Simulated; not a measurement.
# Lu_Si (−1) in a 126-atom cell of Si3N4 (P6_3/m)

One charge state (−1) of a substitutional impurity in Si3N4 (P6_3/m), run in a cell of 126 host atoms with 1 Si taken out and 1 Lu put in.

Main program and level: unnamed code; plane-wave PAW DFT, PBEsol; relaxation and single points of a defect supercell at fixed charge in a uniform background.

### Step 1. The structure

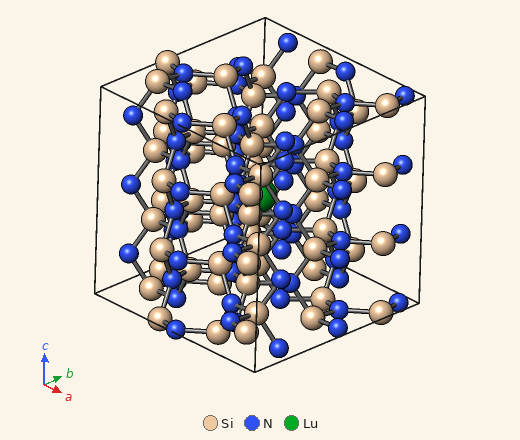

The cell as given, slightly off an axis (silicon light orange, nitrogen blue, lutetium green). Some periodic images of atoms are drawn too.

The cell holds 126 atoms: 53 Si, 72 N and 1 Lu. Its edges and angles: a = 13.206 Å, b = 13.206 Å, c = 8.731 Å, α = 90.0°, β = 90.0°, γ = 120.0°. It derives from Si3N4 (space group P6_3/m). Nearest the centre at fractional (0.353, 0.473, 0.583): Lu44 at 0.00 Å, N62 at 1.73 Å, N113 at 1.74 Å, N71 at 1.74 Å, N67 at 1.74 Å, Si86 at 2.91 Å, Si2 at 2.91 Å, Si56 at 3.00 Å. The cell carries charge −1.

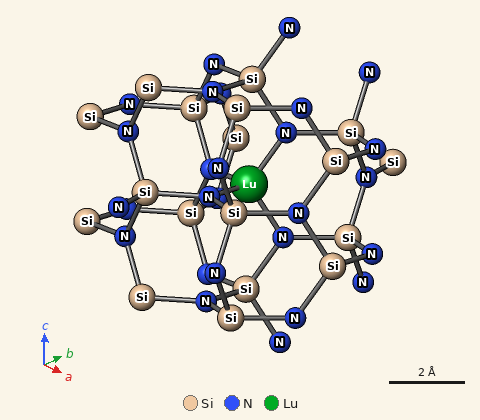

The atoms within 5 Å of the centre.

The host's dielectric constants go in as inputs: (4.29, 4.29, 4.37) for the electrons alone, (8.29, 8.29, 8.25) with the ions, from a response run on this crystal (DFPT, PBEsol) at that run's own cell.

The cell's shortest repeat is 8.7 Å.

### Step 2. Geometry, PBEsol

Each atom starts 0.05 Å or so off its site in a random direction: a symmetric start keeps its symmetry, and would miss off-centre moves and Jahn–Teller distortions. Forces are taken at one point at (¼, ¼, ¼). The cell holds 1 electron more than the neutral one, with a uniform background that keeps it neutral on the whole.

Contents of qm1.relax/input.yaml:

```yaml
crystal:
  lattice:
    - [11.43668588, 6.60297367, 0.0]
    - [-11.43668588, 6.60297367, 0.0]
    - [0.0, 0.0, 2.91025578]
  atoms:
    - { symbol: Si, position: [0.01950046, 0.80655545, 0.75] }
    - { symbol: Si, position: [0.3528338, 0.47322211, 0.75] }
    - { symbol: Si, position: [0.68616713, 0.13988878, 0.75] }
    - { symbol: Si, position: [0.21294502, 0.01950046, 0.25] }
    - { symbol: Si, position: [0.54627835, 0.68616713, 0.25] }
    - { symbol: Si, position: [0.87961168, 0.3528338, 0.25] }
    - { symbol: Si, position: [0.13988878, 0.45372165, 0.25] }
    - { symbol: Si, position: [0.47322211, 0.12038832, 0.25] }
    - { symbol: Si, position: [0.80655545, 0.78705498, 0.25] }
    - { symbol: Si, position: [0.19344455, 0.21294502, 0.75] }
    - { symbol: Si, position: [0.52677789, 0.87961168, 0.75] }
    - { symbol: Si, position: [0.86011122, 0.54627835, 0.75] }
    - { symbol: Si, position: [0.12038832, 0.6471662, 0.75] }
    - { symbol: Si, position: [0.45372165, 0.31383287, 0.75] }
    - { symbol: Si, position: [0.78705498, 0.98049954, 0.75] }
    - { symbol: Si, position: [0.31383287, 0.86011122, 0.25] }
    - { symbol: Si, position: [0.6471662, 0.52677789, 0.25] }
    - { symbol: Si, position: [0.98049954, 0.19344455, 0.25] }
    - { symbol: "N", position: [0.0, 0.66666667, 0.75] }
    - { symbol: "N", position: [0.33333333, 0.33333333, 0.75] }
    - { symbol: "N", position: [0.66666667, 0.0, 0.75] }
    - { symbol: "N", position: [0.0, 0.33333333, 0.25] }
    - { symbol: "N", position: [0.33333333, 0.0, 0.25] }
    - { symbol: "N", position: [0.66666667, 0.66666667, 0.25] }
    - { symbol: "N", position: [0.21345843, 0.45653274, 0.75] }
    - { symbol: "N", position: [0.54679176, 0.12319941, 0.75] }
    - { symbol: "N", position: [0.8801251, 0.78986608, 0.75] }
    - { symbol: "N", position: [0.09025902, 0.8801251, 0.25] }
    - { symbol: "N", position: [0.42359235, 0.54679176, 0.25] }
    - { symbol: "N", position: [0.75692569, 0.21345843, 0.25] }
    - { symbol: "N", position: [0.12319941, 0.57640765, 0.25] }
    - { symbol: "N", position: [0.45653274, 0.24307431, 0.25] }
    - { symbol: "N", position: [0.78986608, 0.90974098, 0.25] }
    - { symbol: "N", position: [0.21013392, 0.09025902, 0.75] }
    - { symbol: "N", position: [0.54346726, 0.75692569, 0.75] }
    - { symbol: "N", position: [0.87680059, 0.42359235, 0.75] }
    - { symbol: "N", position: [0.1198749, 0.21013392, 0.25] }
    - { symbol: "N", position: [0.45320824, 0.87680059, 0.25] }
    - { symbol: "N", position: [0.78654157, 0.54346726, 0.25] }
    - { symbol: "N", position: [0.24307431, 0.78654157, 0.75] }
    - { symbol: "N", position: [0.57640765, 0.45320824, 0.75] }
    - { symbol: "N", position: [0.90974098, 0.1198749, 0.75] }
  supercell: [1, 1, 3]
  defects: [{ substitution: { at: 43, symbol: Lu } }]
total_charge: -1
basis:
  ecutwfc: 420
  xc_grid: 2
hamiltonian:
  xc: pbesol
  pseudopotentials: { kind: paw, paw: { folder: soft_1 }, xc_functional: pbe }
kpoints:
  mp_grid: { grid: [1, 1, 1], shift: [0.25, 0.25, 0.25] }
scf:
  occupations: { method: fixed }
  max_iter: 60
output:
  forces: true
  charged_corrections: { epsilon: [4.29, 4.29, 4.37], static_epsilon: [8.29, 8.29, 8.25] }
relax:
  f_tol: 0.02
  max_steps: 80
  random_displacement: { amplitude: 0.05, seed: 6700 }
checkpoint:
  write: "../qm1.relax.run"
  compress: false
  write_wavefunctions: true
  write_every: 100000
```

The run is started by

```console
> dft run input.yaml --threads 4 --pin off --max-ram 15073MiB --backend cpu --events-out ev --progress --plain --runs-dir out
```

Numbers of over 12 decimals in the logs are rounded to 6 here.

Log:

```text
[... repeated set-up lines and file paths are left out, and long positions are rounded to six places ...]
Engine: dft, x86_64-unknown-linux-gnu
Pseudopotentials: kind: paw
Pseudopotential: Si, paw, valence charge 4, recommended cutoff 420 eV (normal), soft_1/Si.paw
Pseudopotential: N, paw, valence charge 5, recommended cutoff 420 eV (normal), soft_1/N.paw
Pseudopotential: Lu, paw, valence charge 25, recommended cutoff 420 eV (normal), soft_1/Lu.paw
Functional definition: PBEsol
  exchange = pbesol_x
  correlation = pbesol_c
Crystal: 126 atoms, lattice volume = 1318.628 Å³
Basis set: ecut = 420 eV, 25805 PW (Γ), exchange–correlation on 180×180×120 points (8 copies of the dense FFT grid, shifted against one another)
Bands: 425, of which v1, the nominal top of the filled ones, is band 299 counted from 1 (298 counted from 0)
Symmetry: 1 space group operations
k-points: 1
Non-local potential: Si, projectors of the file, l = 0: 2, l = 1: 2, l = 2: 1
Non-local potential: N, projectors of the file, l = 0: 2, l = 1: 2, l = 2: 1
Non-local potential: Lu, projectors of the file, l = 0: 3, l = 1: 2, l = 2: 2, l = 3: 3
PAW form: soft (Blöchl's): semilocal exchange-correlation on the pseudo side does not see the compensation charge
PAW frozen core: Si, regenerated for the run's functional, and the local potential with it (the file was generated under x = pbe(κ = 0.804, μ = 0.219515), c = pbe(β = 0.066725))
PAW frozen core: N, regenerated for the run's functional, and the local potential with it (the file was generated under x = pbe(κ = 0.804, μ = 0.219515), c = pbe(β = 0.066725))
PAW frozen core: Lu, regenerated for the run's functional, and the local potential with it (the file was generated under x = pbe(κ = 0.804, μ = 0.219515), c = pbe(β = 0.066725))
PAW one-centre angular grid: Si, 110 points (default); XC on 64 Gauss nodes
PAW one-centre angular grid: N, 110 points (default); XC on 64 Gauss nodes
PAW one-centre angular grid: Lu, 590 points (default); XC on 64 Gauss nodes
Initial density: superposition of atomic densities (chi_scale 0.1, normalization cell, long waves kept (reshape's long-wave potential 0.69 eV rms))
Initial wavefunctions: pseudopotential atomic-orbital guess
Functional: x = pbesol(κ = 0.804, μ = 0.123457), c = pbesol(β = 0.046)
SCF iter   1: F=—  HF=-75051.552871 eV  |F-HF|=—  |Δ(HF+E_count)|=         —  Δρ=1.50e-1  dr2=3.78e2  ethr=3.10e-3  ⟨swp⟩=5.0  Hψ=1683  notcnv=0  defer=124
preconditioner: auto → Resta (q_TF=auto, 2.391 Å⁻¹)  ε∞=3.6  [insulator: Δε(μ)=0.537 eV  Ē_g=15.344 eV  n_scr=294 (ndim 8)  ℏωp=24.8 eV  f_vac=0.011  ε∞_Penn≈3.6]
SCF iter   2: F=—  HF=-74940.071547 eV  |F-HF|=—  |Δ(HF+E_count)|=    1.11e2  Δρ=4.95e-2  dr2=2.95e1  ethr=3.10e-3  ⟨swp⟩=5.0  Hψ=969  notcnv=0  defer=123
SCF iter   3: F=—  HF=-74934.083084 eV  |F-HF|=—  |Δ(HF+E_count)|=    5.99e0  Δρ=2.74e-2  dr2=7.60e0  ethr=3.10e-3  ⟨swp⟩=5.0  Hψ=1248  notcnv=0  defer=123
SCF iter   4: F=—  HF=-74931.651497 eV  |F-HF|=—  |Δ(HF+E_count)|=    2.43e0  Δρ=1.97e-2  dr2=3.44e0  ethr=1.27e-3  ⟨swp⟩=3.0  Hψ=632  notcnv=0  defer=122
SCF iter   5: F=—  HF=-74930.854015 eV  |F-HF|=—  |Δ(HF+E_count)|=   7.97e-1  Δρ=6.97e-3  dr2=5.21e-1  ethr=5.75e-4  ⟨swp⟩=3.0  Hψ=747  notcnv=0  defer=122
SCF iter   6: F=—  HF=-74930.829658 eV  |F-HF|=—  |Δ(HF+E_count)|=   2.44e-2  Δρ=2.95e-3  dr2=9.44e-2  ethr=8.71e-5  ⟨swp⟩=2.0  Hψ=734  notcnv=0  defer=124
SCF iter   7: F=—  HF=-74930.834362 eV  |F-HF|=—  |Δ(HF+E_count)|=   4.70e-3  Δρ=8.89e-4  dr2=1.30e-2  ethr=1.58e-5  ⟨swp⟩=2.0  Hψ=661  notcnv=0  defer=124
SCF iter   8: F=—  HF=-74930.842252 eV  |F-HF|=—  |Δ(HF+E_count)|=   7.89e-3  Δρ=5.33e-4  dr2=3.41e-3  ethr=2.17e-6  ⟨swp⟩=3.0  Hψ=616  notcnv=0  defer=124
SCF iter   9: F=—  HF=-74930.842074 eV  |F-HF|=—  |Δ(HF+E_count)|=   1.78e-4  Δρ=2.41e-4  dr2=7.80e-4  ethr=5.71e-7  ⟨swp⟩=2.0  Hψ=731  notcnv=0  defer=124
SCF iter  10: F=—  HF=-74930.842075 eV  |F-HF|=—  |Δ(HF+E_count)|=   9.25e-7  Δρ=5.93e-5  dr2=5.08e-5  ethr=1.30e-7  ⟨swp⟩=3.0  Hψ=612  notcnv=0  defer=124
SCF iter  11: F=—  HF=-74930.842083 eV  |F-HF|=—  |Δ(HF+E_count)|=   7.18e-6  Δρ=3.86e-5  dr2=1.64e-5  ethr=1.67e-9  ⟨swp⟩=6.0  Hψ=1442  notcnv=0
SCF iter  12: F=-74930.842083 eV  HF=-74930.842087 eV  |F-HF|=4.22e-6  |Δ(HF+E_count)|=   4.60e-6  Δρ=2.13e-5  dr2=5.04e-6  ethr=1.67e-9  ⟨swp⟩=4.0  Hψ=1254  notcnv=0
SCF 1 converged in 12 iterations: F = -74930.842083 eV  dr2 = 5.04e-6
  greatest PAW one-centre occupation: 0.999 electrons in one spin orbital (limit 2), on the Lu atom at site 43 (counted from 0), in its partial waves of l = 0
relax step   1: F+E_penalty+E_count = -74930.84208290 eV  Δ(F+E_penalty+E_count) = +0.000e0 eV  max|allowed force component| = 1.486e1 eV/Å  Δτ_max = 0.0000 Å  (12 SCF iters, dr2 threshold 1.00e-5 eV, accepted)
[... the SCF cycles and remarks between the steps are left out from here to the last step ...]
relax step   2: F+E_penalty+E_count = -74940.21521328 eV  Δ(F+E_penalty+E_count) = -9.373e0 eV  max|allowed force component| = 5.633e0 eV/Å  Δτ_max = 0.1965 Å  (7 SCF iters, dr2 threshold 1.00e-4 eV, accepted)
relax step   3: F+E_penalty+E_count = -74943.40317770 eV  Δ(F+E_penalty+E_count) = -3.188e0 eV  max|allowed force component| = 1.271e0 eV/Å  Δτ_max = 0.2000 Å  (7 SCF iters, dr2 threshold 1.00e-4 eV, accepted)
relax step   4: F+E_penalty+E_count = -74943.53990812 eV  Δ(F+E_penalty+E_count) = -1.367e-1 eV  max|allowed force component| = 5.538e-1 eV/Å  Δτ_max = 0.1290 Å  (7 SCF iters, dr2 threshold 1.00e-4 eV, accepted)
relax step   5: F+E_penalty+E_count = -74943.61291848 eV  Δ(F+E_penalty+E_count) = -7.301e-2 eV  max|allowed force component| = 5.267e-2 eV/Å  Δτ_max = 0.0730 Å  (7 SCF iters, dr2 threshold 1.92e-5 eV, accepted)
SCF iter   1: F=—  HF=-74943.619501 eV  |F-HF|=—  |Δ(HF+E_count)|=         —  Δρ=9.92e-4  dr2=1.07e-2  ethr=2.31e-5  ⟨swp⟩=5.0  Hψ=817  notcnv=0  defer=124
SCF iter   2: F=—  HF=-74943.616465 eV  |F-HF|=—  |Δ(HF+E_count)|=   3.04e-3  Δρ=3.97e-4  dr2=1.50e-3  ethr=1.79e-6  ⟨swp⟩=2.0  Hψ=734  notcnv=0  defer=124
SCF iter   3: F=—  HF=-74943.616081 eV  |F-HF|=—  |Δ(HF+E_count)|=   3.83e-4  Δρ=1.68e-4  dr2=2.03e-4  ethr=2.51e-7  ⟨swp⟩=2.0  Hψ=605  notcnv=0  defer=124
SCF iter   4: F=—  HF=-74943.616084 eV  |F-HF|=—  |Δ(HF+E_count)|=   2.69e-6  Δρ=7.98e-5  dr2=7.04e-5  ethr=3.39e-8  ⟨swp⟩=2.0  Hψ=603  notcnv=0  defer=121
SCF iter   5: F=—  HF=-74943.615314 eV  |F-HF|=—  |Δ(HF+E_count)|=   7.70e-4  Δρ=2.32e-5  dr2=5.36e-6  ethr=1.18e-8  ⟨swp⟩=2.0  Hψ=603  notcnv=0  defer=121
SCF iter   6: F=—  HF=-74943.615309 eV  |F-HF|=—  |Δ(HF+E_count)|=   5.37e-6  Δρ=8.10e-6  dr2=8.33e-7  ethr=8.96e-10  ⟨swp⟩=2.0  Hψ=603  notcnv=0  defer=121
SCF iter   7: F=—  HF=-74943.615309 eV  |F-HF|=—  |Δ(HF+E_count)|=   4.41e-7  Δρ=3.47e-6  dr2=1.24e-7  ethr=1.39e-10  ⟨swp⟩=2.0  Hψ=603  notcnv=0  defer=121
SCF iter   8: F=-74943.615309 eV  HF=-74943.615309 eV  |F-HF|=3.59e-9  |Δ(HF+E_count)|=   7.31e-8  Δρ=1.03e-6  dr2=1.55e-8  ethr=1.67e-11  ⟨swp⟩=4.0  Hψ=1323  notcnv=0
SCF 6 converged in 8 iterations: F = -74943.615309 eV  dr2 = 1.55e-8
relax step   6: F+E_penalty+E_count = -74943.61530938 eV  Δ(F+E_penalty+E_count) = -2.391e-3 eV  max|allowed force component| = 1.802e-2 eV/Å  Δτ_max = 0.0132 Å  (8 SCF iters, accepted)
NSCF: frozen V_eff on 1 k-points
the band table was solved once a step of the walk had ended and its energy, with any forces and stress, was formed, with the checks that follow a solve (2183 applications of the Hamiltonian). They found nothing against the state; [...]
SCF converged after 8 iterations
Free energy (F): -74943.615309 eV
Harris-Foulkes:  -74943.615309 eV  (|F-HF|=3.59e-9)
Internal energy: -74943.615309 eV  (E = F + TS)
E sigma→0 (E₀):  -74943.615309 eV
Fermi energy:    8.263641 eV
--- Per-component energies (eV) ---
  E_band       = 523.116158
  E_kinetic    = 12378.117086
  E_local      = -27890.131751  (includes V_loc(G=0)·N_el)
  E_nonlocal   = 4344.258292
  E_hartree    = 10691.286165
  E_xc         = -7545.856540
  E_vxc        = -8363.661632  (∫ρ·V_xc dr)
  E_paw        = -42602.741064  (= ΣΔE_a)
  E_vpaw       = -1328.104355  (= ΣTr[D̂ρ^β])
  E_aug_tail   = 0.064821  (compensation charges beyond the density's cutoff)
  E_ewald      = -24323.500035
  E_core_change = 4.887716  (= ΣΔE_core)
  E_smearing   = -0.000000  (= −TS)
  E_closure    = -0.000000  (closes the sum)
  E_deformation_potential = -16.534833  (in the stress; not in F)
  Σ components = -74943.615309   (vs F -74943.615309, Δ=0.00e0)
--- Forces (eV/Å), atoms counted from 1 ---
  atom   1  Si     0.00168459     0.00024502    -0.00043923
  atom   2  Si     0.00540709     0.00143020    -0.00024703
  [... 41 atoms left out ...]
  atom  44  Lu     0.00424293     0.00535388    -0.00087970
  [... 2 atoms left out ...]
  atom  47  Si     0.00898969    -0.00777597     0.00554359
  [... 4 atoms left out ...]
  atom  52  Si     0.00571234     0.01292877    -0.00021643
  [... 3 atoms left out ...]
  atom  56  Si     0.01030770     0.00016177     0.00021147
  [... 5 atoms left out ...]
  atom  62  N      0.00786615    -0.01032750     0.00170038
  [... 4 atoms left out ...]
  atom  67  N     -0.00387016    -0.00916133     0.00047400
  [... 3 atoms left out ...]
  atom  71  N     -0.01299258    -0.01052388     0.01014916
  [... 14 atoms left out ...]
  atom  86  Si     0.00471131     0.00692029     0.00166020
  [... 26 atoms left out ...]
  atom 113  N     -0.00992837    -0.01269407    -0.01163123
  [... 13 atoms left out ...]
  max |Σ_I F_I| component: 1.15e-4 eV/Å
--- Charged-cell corrections in eV (Makov–Payne, q = -1.000 e, ε = [8.290, 8.290, 8.250]) ---
  F (periodic)     = -74943.615309  (uncorrected; the corrections below are reported, never added to it)
  E_corr1          = +0.218289  (monopole, q²α_M/2ε̄L, of the cell on which ε is isotropic)
  F Makov-Payne    = -74943.397020  (F + E_corr1; no measured alignment; for a localised charge, not one spread in a band: unchecked)
  no potential alignment in this run, which stands beside a crystal: run the host's input off dft write-host-input, and read the two finished runs by dft place-levels (neither reads a slab, a wire or a sheet, whose cell leaves a vacuum)
--- Band table (eV) ---
  k-point 0: bands = ["-44.6911", "-15.9220", "-15.8257", "-15.7370", [... 417 left out ...] "17.3125", "17.3395", "17.3880", "17.4023"]
--- Relaxed structure (6 steps of the walk, 6 accepted, 0 SCFs on fresh bases) ---
  F+E_penalty+E_count = -74943.61530938 eV   max|allowed force component| = 1.802e-2 eV/Å
  atoms:
    - { symbol: Si, position: [0.018918, 0.805071, 0.248592] }
    - { symbol: Si, position: [0.353737, 0.477285, 0.246077] }
    [... 41 atoms left out ...]
    - { symbol: Lu, position: [0.362690, 0.473378, 0.583656] }
    [... 2 atoms left out ...]
    - { symbol: Si, position: [0.554455, 0.694096, 0.410436] }
    [... 4 atoms left out ...]
    - { symbol: Si, position: [0.187076, 0.200497, 0.583644] }
    [... 3 atoms left out ...]
    - { symbol: Si, position: [0.454421, 0.306549, 0.583636] }
    [... 5 atoms left out ...]
    - { symbol: N, position: [0.327047, 0.302901, 0.583644] }
    [... 4 atoms left out ...]
    - { symbol: N, position: [0.197528, 0.454782, 0.583674] }
    [... 3 atoms left out ...]
    - { symbol: N, position: [0.440815, 0.560071, 0.386073] }
    [... 14 atoms left out ...]
    - { symbol: Si, position: [0.353711, 0.477280, 0.921245] }
    [... 26 atoms left out ...]
    - { symbol: N, position: [0.440732, 0.560125, 0.781254] }
    [... 13 atoms left out ...]
```

It took 2.5 min on 4 threads of Intel Xeon Platinum 8259CL at 2.50GHz (Skylake/Cascade Lake), shared host; peak memory 3.2 GiB; 9.4 min of CPU time.

The steps of the relaxation:

```tsv
step	energy less that of the first step (eV)	largest force component (eV/Å)
1	0.0000	14.8629
2	-9.3731	5.6332
3	-12.5611	1.2708
4	-12.6978	0.5538
5	-12.7708	0.0527
6	-12.7732	0.0180
```

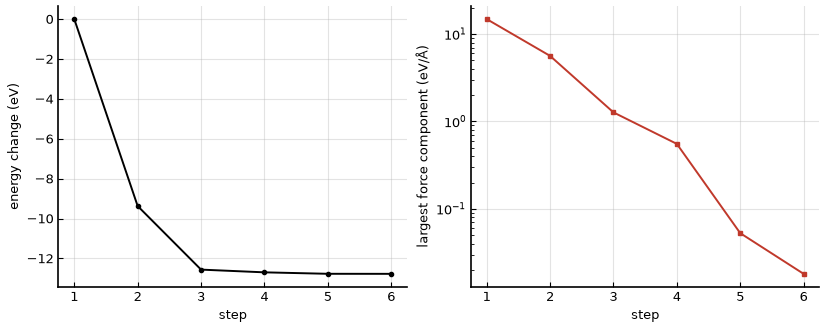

Energy and largest force along the relaxation.

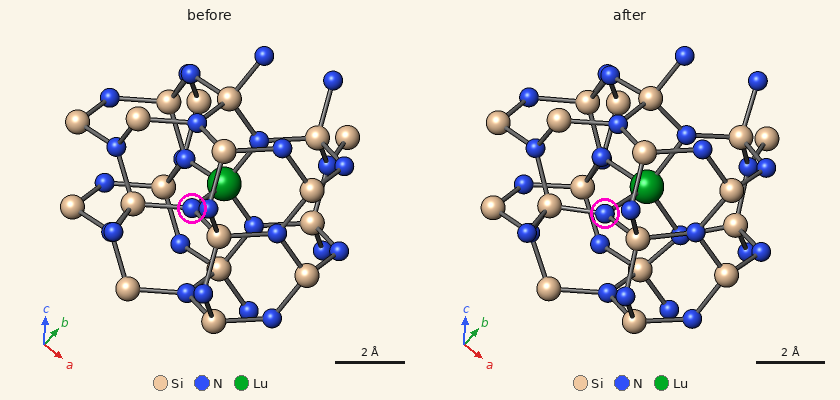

Before and after: the atoms that start within 5 Å of the centre. N62, which moves most, is ringed if it is among them.

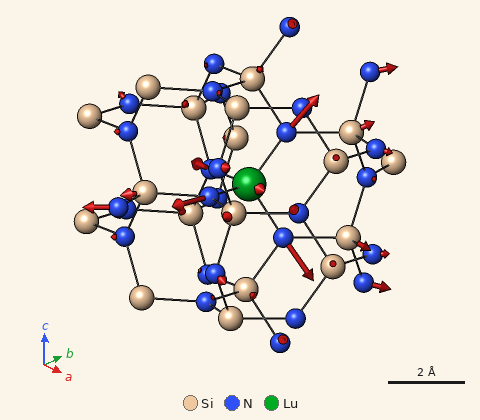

Displacements in the relaxation from the typed sites near the centre, exaggerated, the mean shift taken out; the longest in the cell stands for 0.37 Å.

The atoms that moved most (Å, from the sites as typed, ahead of the random displacement, the mean shift of all atoms taken out):

```tsv
atom	dx	dy	dz	length
N62	0.278	-0.241	0.000	0.368
N71	0.047	0.203	-0.270	0.341
N113	0.045	0.202	0.270	0.341
N76	0.022	-0.210	0.000	0.211
N67	-0.160	-0.115	0.000	0.197
N35	0.000	0.151	-0.034	0.154
N119	0.000	0.150	0.034	0.154
Si52	0.071	-0.123	0.000	0.142
```

The largest force component ends at 0.0180 eV/Å, within the tolerance of 0.02 eV/Å. The energy fell by 12.77 eV, counted from the randomly displaced start.

Neighbours of Lu44 at the end:

```tsv
atom	distance (Å)
N71	2.042
N113	2.042
N62	2.057
N67	2.069
N83	2.865
Si2	2.951
Si86	2.951
Si56	2.998
```

[end of part 1 of 2]

[Logs are printed without paths, hosts, clocks, repeated set-up lines and the standing remarks that a program may print on its own settings, such as how far it seeks lower states.]

[Hosts, paths, dates, database ids (printed as entryN), source tags and the programs' standing remarks are cut or masked in the printed files.]

[A defect's name tells the site on which it was built; relaxed atoms can leave that site.]

[For some hosts the program warned that the k-mesh of the response run may be too coarse for force constants and the static dielectric constant; such warnings are not shown here.]
